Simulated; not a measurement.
**Molecular dynamics, with input and output: Si$_{2}$N$_{2}$H$_{5}$ClO**

- system: Si$_{2}$N$_{2}$H$_{5}$ClO
- method: RKS BLYP-d3bjatm/6-31G*

The geometry comes from this level: PBE0-D4/def2-TZVP. Figures and captions count atoms from 1; the log counts them from 0 in places.

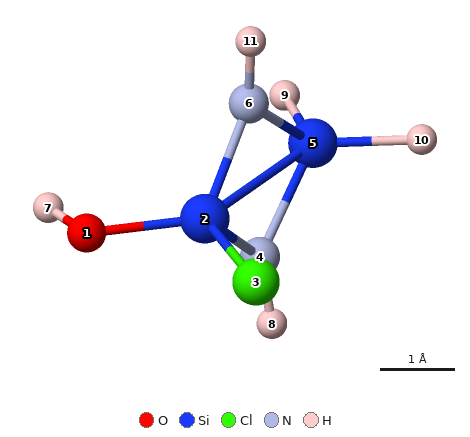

*The structure as given in the input (ball-and-stick view, seen at a tilt; atoms are numbered from 1 in the order of the input).*

Input
```yaml
crystal:
  periodic: [false, false, false]
  atoms:
    - {symbol: O, position_ang: [-0.251583, 1.693520, 1.654919]}
    - {symbol: Si, position_ang: [-0.071203, 0.215128, 0.994220]}
    - {symbol: Cl, position_ang: [-0.033674, -0.992244, 2.642713]}
    - {symbol: N, position_ang: [-1.155098, -0.257460, -0.248439]}
    - {symbol: Si, position_ang: [0.130405, -0.628475, -1.351343]}
    - {symbol: N, position_ang: [1.201858, -0.022275, -0.130448]}
    - {symbol: H, position_ang: [-0.293764, 2.419371, 1.028404]}
    - {symbol: H, position_ang: [-2.132982, -0.473564, -0.244498]}
    - {symbol: H, position_ang: [0.117187, 0.144787, -2.621626]}
    - {symbol: H, position_ang: [0.290547, -2.066844, -1.692880]}
    - {symbol: H, position_ang: [2.198309, -0.031952, -0.031012]}
basis:
  gaussian: {orbitals: "6-31G*"}
hamiltonian: {xc: {name: BLYP}, dispersion: d3bjatm}
md: {timestep: 1 fs, n_steps: 30, ensemble: nvt_nose_hoover, temperature: 1500, initial_velocities: maxwell_boltzmann, seed: 153}
```

Launch command:
```bash
dft run in.yaml --threads 4 --pin off --events-out ev --progress --plain --max-ram 10444MiB
```

Log
```
Functional definition: BLYP
  name "BLYP"
  cite "Becke, Phys. Rev. A 38, 3098 (1988) doi:10.1103/PhysRevA.38.3098"
  cite "Lee, Yang & Parr, Phys. Rev. B 37, 785 (1988) doi:10.1103/PhysRevB.37.785"
  parameter beta = 0.0042
  parameter a = 0.04918
  parameter b = 0.132
  parameter c = 0.2533
  parameter d = 0.349
  exchange = b88_x(beta = beta)
  correlation = lyp_c(a = a, b = b, c = c, d = d)
1350 factors; their error is unknown
mean field evaluation 1: about -33366.7942 eV, gradient 1.1e2 eV
mean field evaluation 2: about -33299.3388 eV, gradient 1.9e2 eV
mean field evaluation 4: about -33387.2789 eV, gradient 1.2e1 eV
mean field evaluation 8: about -33387.6942 eV, gradient 3.1e-1 eV
mean field evaluation 16: about -33387.6027 eV, gradient 2.7e-4 eV
mean field -33387.60271930 eV, -1226.9717690043 hartree, gradient 3.3e-5 eV, S^2 0.000000; 0 other end points of the search recorded, 0 dependent functions left out
the calculation of the forces begins
reference -33387.60307964 eV, -1226.9717822466 hartree; 36, 36 occupied and 76, 76 virtual orbitals, 1350 factors
md step     0: t =     0.00 fs  T =  1500.0 K  F+E_penalty+E_count = -33388.33389858 eV  E_kin = 1.745010 eV  conserved = -33386.58888860 eV  (29 SCF iters)
these checks for a lower state are left out or cut short: starts, cluster_reference, orbital_swaps, neighbouring_geometries, increment
1350 factors; their error is unknown
mean field -33387.35652279 eV, -1226.9627214496 hartree, gradient 2.6e-5 eV, S^2 0.000000; 0 other end points of the search recorded, 0 dependent functions left out
the calculation of the forces begins
reference -33387.35688202 eV, -1226.9627346509 hartree; 36, 36 occupied and 76, 76 virtual orbitals, 1350 factors
md step     1: t =     1.00 fs  T =  1312.1 K  F+E_penalty+E_count = -33388.08897014 eV  E_kin = 1.526413 eV  conserved = -33386.56256142 eV  (30 SCF iters, 3 dispersion substeps)
[... from here on the SCF iterations and repeated set-up lines of each step are left out, up to the last step ...]
md step     2: t =     2.00 fs  T =  1055.3 K  F+E_penalty+E_count = -33387.77214008 eV  E_kin = 1.227643 eV  conserved = -33386.54454084 eV  (31 SCF iters, 3 dispersion substeps)
md step     3: t =     3.00 fs  T =   934.5 K  F+E_penalty+E_count = -33387.64205432 eV  E_kin = 1.087169 eV  conserved = -33386.55502813 eV  (30 SCF iters, 3 dispersion substeps)
md step     4: t =     4.00 fs  T =   873.2 K  F+E_penalty+E_count = -33387.57486157 eV  E_kin = 1.015869 eV  conserved = -33386.55930380 eV  (31 SCF iters, 3 dispersion substeps)
md step     5: t =     5.00 fs  T =   792.8 K  F+E_penalty+E_count = -33387.48225568 eV  E_kin = 0.922257 eV  conserved = -33386.56054555 eV  (31 SCF iters, 3 dispersion substeps)
md step     6: t =     6.00 fs  T =   670.5 K  F+E_penalty+E_count = -33387.34051542 eV  E_kin = 0.779983 eV  conserved = -33386.56136679 eV  (31 SCF iters, 3 dispersion substeps)
md step     7: t =     7.00 fs  T =   559.7 K  F+E_penalty+E_count = -33387.19136139 eV  E_kin = 0.651122 eV  conserved = -33386.54139475 eV  (30 SCF iters, 3 dispersion substeps)
md step     8: t =     8.00 fs  T =   646.6 K  F+E_penalty+E_count = -33387.30200509 eV  E_kin = 0.752235 eV  conserved = -33386.55132886 eV  (28 SCF iters, 3 dispersion substeps)
md step     9: t =     9.00 fs  T =   813.0 K  F+E_penalty+E_count = -33387.52565149 eV  E_kin = 0.945853 eV  conserved = -33386.58194156 eV  (31 SCF iters, 3 dispersion substeps)
md step    10: t =    10.00 fs  T =   770.8 K  F+E_penalty+E_count = -33387.45955854 eV  E_kin = 0.896685 eV  conserved = -33386.56573634 eV  (31 SCF iters, 3 dispersion substeps)
md step    11: t =    11.00 fs  T =   639.4 K  F+E_penalty+E_count = -33387.28934558 eV  E_kin = 0.743890 eV  conserved = -33386.54903961 eV  (31 SCF iters, 3 dispersion substeps)
md step    12: t =    12.00 fs  T =   601.3 K  F+E_penalty+E_count = -33387.25140443 eV  E_kin = 0.699470 eV  conserved = -33386.55623561 eV  (31 SCF iters, 3 dispersion substeps)
md step    13: t =    13.00 fs  T =   623.7 K  F+E_penalty+E_count = -33387.27580558 eV  E_kin = 0.725614 eV  conserved = -33386.55528861 eV  (31 SCF iters, 3 dispersion substeps)
md step    14: t =    14.00 fs  T =   689.2 K  F+E_penalty+E_count = -33387.35071314 eV  E_kin = 0.801815 eV  conserved = -33386.55493744 eV  (31 SCF iters, 3 dispersion substeps)
md step    15: t =    15.00 fs  T =   778.9 K  F+E_penalty+E_count = -33387.46413225 eV  E_kin = 0.906096 eV  conserved = -33386.56522368 eV  (31 SCF iters, 3 dispersion substeps)
md step    16: t =    16.00 fs  T =   806.8 K  F+E_penalty+E_count = -33387.49268038 eV  E_kin = 0.938605 eV  conserved = -33386.56259354 eV  (31 SCF iters, 3 dispersion substeps)
md step    17: t =    17.00 fs  T =   823.4 K  F+E_penalty+E_count = -33387.49745319 eV  E_kin = 0.957875 eV  conserved = -33386.54955350 eV  (31 SCF iters, 3 dispersion substeps)
md step    18: t =    18.00 fs  T =   901.7 K  F+E_penalty+E_count = -33387.60966200 eV  E_kin = 1.048942 eV  conserved = -33386.57232981 eV  (30 SCF iters, 3 dispersion substeps)
md step    19: t =    19.00 fs  T =   861.6 K  F+E_penalty+E_count = -33387.55765545 eV  E_kin = 1.002306 eV  conserved = -33386.56871662 eV  (31 SCF iters, 3 dispersion substeps)
md step    20: t =    20.00 fs  T =   715.3 K  F+E_penalty+E_count = -33387.36469680 eV  E_kin = 0.832184 eV  conserved = -33386.54753151 eV  (31 SCF iters, 3 dispersion substeps)
md step    21: t =    21.00 fs  T =   653.8 K  F+E_penalty+E_count = -33387.29601149 eV  E_kin = 0.760550 eV  conserved = -33386.55199995 eV  (32 SCF iters, 3 dispersion substeps)
md step    22: t =    22.00 fs  T =   667.3 K  F+E_penalty+E_count = -33387.31389767 eV  E_kin = 0.776285 eV  conserved = -33386.55570761 eV  (32 SCF iters, 3 dispersion substeps)
md step    23: t =    23.00 fs  T =   706.8 K  F+E_penalty+E_count = -33387.35430364 eV  E_kin = 0.822240 eV  conserved = -33386.55186959 eV  (32 SCF iters, 3 dispersion substeps)
md step    24: t =    24.00 fs  T =   790.0 K  F+E_penalty+E_count = -33387.45271529 eV  E_kin = 0.919030 eV  conserved = -33386.55545176 eV  (31 SCF iters, 3 dispersion substeps)
md step    25: t =    25.00 fs  T =   874.0 K  F+E_penalty+E_count = -33387.55787029 eV  E_kin = 1.016766 eV  conserved = -33386.56514603 eV  (31 SCF iters, 3 dispersion substeps)
md step    26: t =    26.00 fs  T =   890.5 K  F+E_penalty+E_count = -33387.56725706 eV  E_kin = 1.035929 eV  conserved = -33386.55787344 eV  (31 SCF iters, 3 dispersion substeps)
md step    27: t =    27.00 fs  T =   916.4 K  F+E_penalty+E_count = -33387.59335539 eV  E_kin = 1.066120 eV  conserved = -33386.55643577 eV  (31 SCF iters, 3 dispersion substeps)
md step    28: t =    28.00 fs  T =   953.9 K  F+E_penalty+E_count = -33387.64842662 eV  E_kin = 1.109728 eV  conserved = -33386.57073945 eV  (31 SCF iters, 3 dispersion substeps)
md step    29: t =    29.00 fs  T =   909.1 K  F+E_penalty+E_count = -33387.57618630 eV  E_kin = 1.057544 eV  conserved = -33386.55359808 eV  (31 SCF iters, 3 dispersion substeps)
these checks for a lower state are left out or cut short: starts, cluster_reference, orbital_swaps, neighbouring_geometries, increment
1350 factors; their error is unknown
mean field -33386.85088034 eV, -1226.9441394320 hartree, gradient 1.4e-5 eV, S^2 0.000000; 0 other end points of the search recorded, 0 dependent functions left out
the calculation of the forces begins
reference -33386.85124429 eV, -1226.9441528071 hartree; 36, 36 occupied and 76, 76 virtual orbitals, 1350 factors
1350 factors; their error is unknown
mean field evaluation 256: about -33386.4097 eV, gradient 1.4e1 eV
mean field -33386.85088034 eV, -1226.9441394320 hartree, gradient 1.9e-5 eV, S^2 0.000000; 1 other end points of the search recorded, 0 dependent functions left out
the calculation of the forces begins
reference -33386.85124429 eV, -1226.9441528071 hartree; 36, 36 occupied and 76, 76 virtual orbitals, 1350 factors
md step    30: t =    30.00 fs  T =   897.6 K  F+E_penalty+E_count = -33387.55757728 eV  E_kin = 1.044192 eV  conserved = -33386.55125828 eV  (31 SCF iters, 3 dispersion substeps)
```

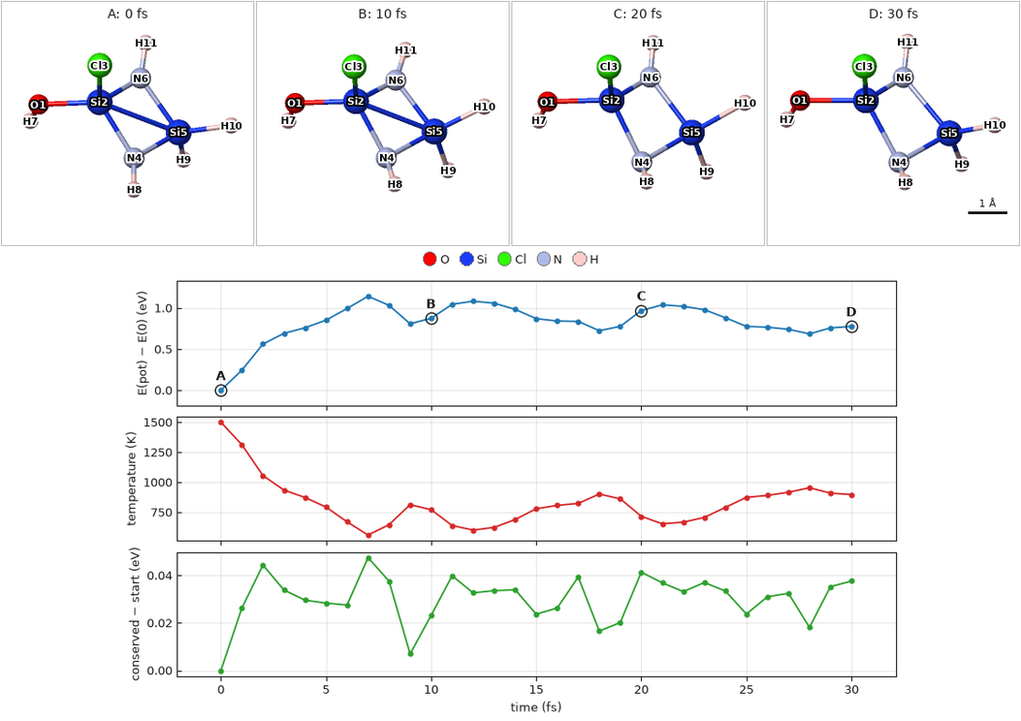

*Frames of the molecular dynamics (ball-and-stick, seen at a tilt) above the curves, on which the letters mark them.*

The trajectory kept here has 31 frames over 30 fs. The temperature starts at 1500 K, ranges from 560 to 1500 K and averages 822 K over the second half. The potential energy ends 0.776 eV above its first value. The conserved quantity stays within 0.047 eV. After an unweighted best fit of the last frame on the first, the root-mean-square displacement is 0.22 Å.

```
Total energy: -33387.55794124 eV, -1226.9701234409 hartree
Atom 0 at    -0.252714     1.668244     1.877425 Å, force     0.595073    -2.173459    -0.064911 eV/Å
Atom 1 at     0.011805     0.243691     0.951245 Å, force    -1.110487     1.179059     0.506334 eV/Å
Atom 2 at    -0.090919    -0.989192     2.675917 Å, force     0.277098    -0.358132    -0.507585 eV/Å
Atom 3 at    -1.228106    -0.179308    -0.330508 Å, force     0.015801    -1.261024     1.387059 eV/Å
Atom 4 at     0.107298    -0.763332    -1.401303 Å, force     0.038383     3.587589     1.270943 eV/Å
Atom 5 at     1.316850     0.173976    -0.242587 Å, force    -4.711189    -0.878405    -0.763750 eV/Å
Atom 6 at    -0.421457     2.449776     1.372840 Å, force    -0.255888     1.458011    -1.100020 eV/Å
Atom 7 at    -2.087878    -0.791769    -0.021302 Å, force     2.060301     1.321010    -0.792465 eV/Å
Atom 8 at     0.011311    -0.182678    -2.763172 Å, force     0.217965     0.164164    -0.118822 eV/Å
Atom 9 at     0.197479    -2.131861    -1.537010 Å, force     0.428901    -2.652517    -0.069767 eV/Å
Atom 10 at     2.258648     0.090691    -0.024292 Å, force     2.444042    -0.386294     0.252985 eV/Å
Dipole moment:     0.116817    -0.068832    -0.603450 e Å
```

Trajectory as extended XYZ (Å, eV, eV/Å), 9 of the 31 frames kept, from step=0 to step=30
```
11
Properties=species:S:1:pos:R:3:forces:R:3 step=0 time_fs=0.0 energy=-33388.33390 temperature=1500.0
O    -0.2516    1.6935    1.6549   -0.0953   0.4022   1.1306
Si   -0.0712    0.2151    0.9942    0.0053  -0.1073   0.1040
Cl   -0.0337   -0.9922    2.6427    0.0177  -0.5042   0.6460
N    -1.1551   -0.2575   -0.2484   -0.4642   0.0512  -0.1199
Si    0.1304   -0.6285   -1.3513    0.0814  -0.3693  -0.8921
N     1.2019   -0.0223   -0.1304    0.4547   0.1369  -0.0720
H    -0.2938    2.4194    1.0284   -0.0347   0.6467  -0.6203
H    -2.1330   -0.4736   -0.2445   -0.5860  -0.1303   0.0216
H     0.1172    0.1448   -2.6216    0.0013   0.0882  -0.1965
H     0.2905   -2.0668   -1.6929    0.0244  -0.2078  -0.0798
H     2.1983   -0.0320   -0.0310    0.5954  -0.0063   0.0785
11
Properties=species:S:1:pos:R:3:forces:R:3 step=4 time_fs=4.0 energy=-33387.57486 temperature=873.2
O    -0.2502    1.6414    1.6796   -0.1895   2.4427   0.3283
Si   -0.0606    0.2024    0.9894    0.1201  -0.0201   1.0733
Cl   -0.0435   -0.9685    2.6260    0.1032  -1.0768   1.1127
N    -1.1269   -0.2100   -0.2297   -5.3111  -1.7906  -1.2944
Si    0.1362   -0.6243   -1.3353   -0.1560  -3.0932  -2.2514
N     1.1596   -0.0203   -0.1454    3.5349   0.6162  -0.2806
H    -0.3088    2.3819    1.0226    0.0203  -0.3693   0.4166
H    -2.1653   -0.5827   -0.2328    2.6722   1.0837   0.1884
H    -0.0215    0.0152   -2.6693    0.1061   0.1870  -0.1207
H     0.5631   -2.2321   -1.6541   -0.7455   1.8538   0.3311
H     2.1778   -0.0489   -0.1970   -0.1547   0.1667   0.4967
11
Properties=species:S:1:pos:R:3:forces:R:3 step=8 time_fs=8.0 energy=-33387.30200 temperature=646.6
O    -0.2505    1.6088    1.7102   -0.1910   2.9850  -0.0208
Si   -0.0495    0.1898    0.9897    0.0533   0.3416   0.6169
Cl   -0.0529   -0.9494    2.6141    0.1595  -1.6654   1.6042
N    -1.1424   -0.1765   -0.2244    2.1689   0.8266  -1.7021
Si    0.1409   -0.6358   -1.3312   -0.8207  -2.5085  -2.6774
N     1.1510   -0.0116   -0.1637    4.7580   1.0161  -0.2583
H    -0.3235    2.3438    1.0336    0.0390  -0.5387   0.7259
H    -1.9701   -0.6029   -0.1929   -4.6282  -1.9785   0.3756
H    -0.1425   -0.0884   -2.7286    0.2928   0.0540   0.4481
H     0.7277   -2.1409   -1.5710   -0.9922   1.2460   0.1092
H     2.1829   -0.0424   -0.2822   -0.8393   0.2218   0.7786
11
Properties=species:S:1:pos:R:3:forces:R:3 step=11 time_fs=11.0 energy=-33387.28935 temperature=639.4
O    -0.2518    1.6021    1.7339    0.1995  -0.1672   2.1465
Si   -0.0409    0.1814    0.9923    0.2858   0.8309   0.0073
Cl   -0.0595   -0.9397    2.6097    0.1906  -2.0380   1.9117
N    -1.1523   -0.1520   -0.2319   -3.9474  -2.7671  -1.1242
Si    0.1416   -0.6534   -1.3375   -1.5048   0.0027  -1.7865
N     1.1765    0.0020   -0.1790   -0.5749   1.2034   0.4254
H    -0.3327    2.2746    1.1000   -0.2991   2.3804  -1.7848
H    -2.0969   -0.7191   -0.1346    2.2529   1.6207  -0.1126
H    -0.2062   -0.1588   -2.7357    0.3299   0.1349   0.3568
H     0.7583   -1.9520   -1.4970   -0.2101  -1.3279  -0.3487
H     2.1273   -0.0160   -0.2744    3.2776   0.1272   0.3093
11
Properties=species:S:1:pos:R:3:forces:R:3 step=15 time_fs=15.0 energy=-33387.46413 temperature=778.9
O    -0.2529    1.5999    1.7760   -0.2510   2.9824  -1.4930
Si   -0.0283    0.1746    0.9953    0.0388   1.6880  -1.2421
Cl   -0.0677   -0.9346    2.6111    0.1835  -2.2417   2.0571
N    -1.1965   -0.1432   -0.2521    0.2943  -1.2078  -0.4919
Si    0.1350   -0.6756   -1.3537   -1.2395   1.2351  -0.0321
N     1.2172    0.0313   -0.1966    2.7452   0.9152   0.2342
H    -0.3671    2.3606    1.0730    0.2446  -1.5249   1.5772
H    -2.0362   -0.6967   -0.0723   -0.1110   0.1153  -0.0513
H    -0.2492   -0.2313   -2.7094    0.2265   0.3575  -0.3622
H     0.7901   -1.9119   -1.4471    0.1844  -2.3199  -0.4686
H     2.2966    0.0364   -0.2111   -2.3158   0.0007   0.2727
11
Properties=species:S:1:pos:R:3:forces:R:3 step=19 time_fs=19.0 energy=-33387.55765 temperature=861.6
O    -0.2554    1.6199    1.8090    0.4425  -1.4248   0.9148
Si   -0.0153    0.1769    0.9919   -0.1067   2.1834  -1.4467
Cl   -0.0750   -0.9390    2.6213    0.1825  -2.0259   1.6342
N    -1.2345   -0.1446   -0.2798    1.7801  -0.7026   0.2725
Si    0.1225   -0.6928   -1.3704    0.8673  -1.4155   0.7170
N     1.2782    0.0704   -0.2115   -3.5864   0.1610   0.0245
H    -0.3796    2.3175    1.1979   -0.3157   1.9797  -1.4721
H    -2.0422   -0.6965    0.0098   -0.1575  -0.1248  -0.2558
H    -0.2549   -0.2530   -2.7282    0.3065   0.2880  -0.3307
H     0.8249   -2.1676   -1.4640   -1.2322   1.1890  -0.1036
H     2.2515    0.0897   -0.1103    1.8195  -0.1076   0.0458
11
Properties=species:S:1:pos:R:3:forces:R:3 step=22 time_fs=22.0 energy=-33387.31390 temperature=667.3
O    -0.2555    1.6322    1.8352    0.1165   0.1993  -0.9682
Si   -0.0060    0.1864    0.9842   -0.3147   2.2435  -1.0865
Cl   -0.0800   -0.9482    2.6337    0.1982  -1.6259   1.0932
N    -1.2457   -0.1475   -0.3005   -0.5375  -2.1213   1.5403
Si    0.1154   -0.7099   -1.3808    1.0474  -1.4385   0.4076
N     1.3068    0.1015   -0.2221   -2.7005  -0.2018   0.1838
H    -0.4054    2.3930    1.2217    0.0939  -0.2266   0.2035
H    -2.1368   -0.7559    0.0654    2.6529   1.5856  -1.3384
H    -0.2293   -0.2399   -2.7751    0.4340   0.0783   0.2580
H     0.7418   -2.2763   -1.4906   -1.1356   1.7379   0.0412
H     2.3025    0.1186   -0.0305    0.1454  -0.2306  -0.3345
11
Properties=species:S:1:pos:R:3:forces:R:3 step=26 time_fs=26.0 energy=-33387.56726 temperature=890.5
O    -0.2548    1.6503    1.8623    0.0136   0.5423  -1.6094
Si    0.0048    0.2097    0.9689   -0.7157   1.9566  -0.4397
Cl   -0.0859   -0.9665    2.6542    0.2236  -0.9778   0.2477
N    -1.2592   -0.1680   -0.3157    5.8172   1.9290  -0.6411
Si    0.1105   -0.7388   -1.3926    0.2787   0.6004   0.5011
N     1.3213    0.1410   -0.2339   -1.0287  -0.6294   0.4863
H    -0.4253    2.4588    1.2771    0.2833  -1.0769   0.6293
H    -1.9939   -0.6790   -0.0059   -3.2198  -2.3752   1.0378
H    -0.1380   -0.2125   -2.8014    0.3845  -0.0095   0.4978
H     0.4897   -2.2064   -1.5197   -0.2589   0.3083   0.1122
H     2.3592    0.1266    0.0206   -1.7779  -0.2679  -0.8220
11
Properties=species:S:1:pos:R:3:forces:R:3 step=30 time_fs=30.0 energy=-33387.55758 temperature=897.6
O    -0.2527    1.6682    1.8774    0.5951  -2.1735  -0.0649
Si    0.0118    0.2437    0.9512   -1.1105   1.1791   0.5063
Cl   -0.0909   -0.9892    2.6759    0.2771  -0.3581  -0.5076
N    -1.2281   -0.1793   -0.3305    0.0158  -1.2610   1.3871
Si    0.1073   -0.7633   -1.4013    0.0384   3.5876   1.2709
N     1.3169    0.1740   -0.2426   -4.7112  -0.8784  -0.7638
H    -0.4215    2.4498    1.3728   -0.2559   1.4580  -1.1000
H    -2.0879   -0.7918   -0.0213    2.0603   1.3210  -0.7925
H     0.0113   -0.1827   -2.7632    0.2180   0.1642  -0.1188
H     0.1975   -2.1319   -1.5370    0.4289  -2.6525  -0.0698
H     2.2586    0.0907   -0.0243    2.4440  -0.3863   0.2530
```

Summary

| quantity | value |
| --- | --- |
| outcome | finished |
| mean temperature over the second half | 822 K |
| trajectory | 30 steps, 30 fs |
| ensemble | nvt_nose_hoover |
| temperature in the input | 1500 K |
| time step | 1 fs |
| potential energy (last step) | −33387.5579 eV |
| mean-field energy (last step) | −33386.8512 eV |
| dispersion energy (last step) | −0.7067 eV |
| SCF solution under orbital rotations (last step) | stable |
| largest force (length of the vector) (last step) | 4.853 eV/Å |
| dipole moment (last step) | 2.97 D |
| hardware | 4 threads of Intel Xeon @ 2.30GHz, 23 GiB of memory available, shared host |
| wall time | 23 s (CPU time 84 s) |
| peak memory | 0.5 GiB |

Notes

So short a trajectory is not equilibrated. The temperature stays far from the 1500 K of the thermostat over the second half: the run isn't equilibrated.
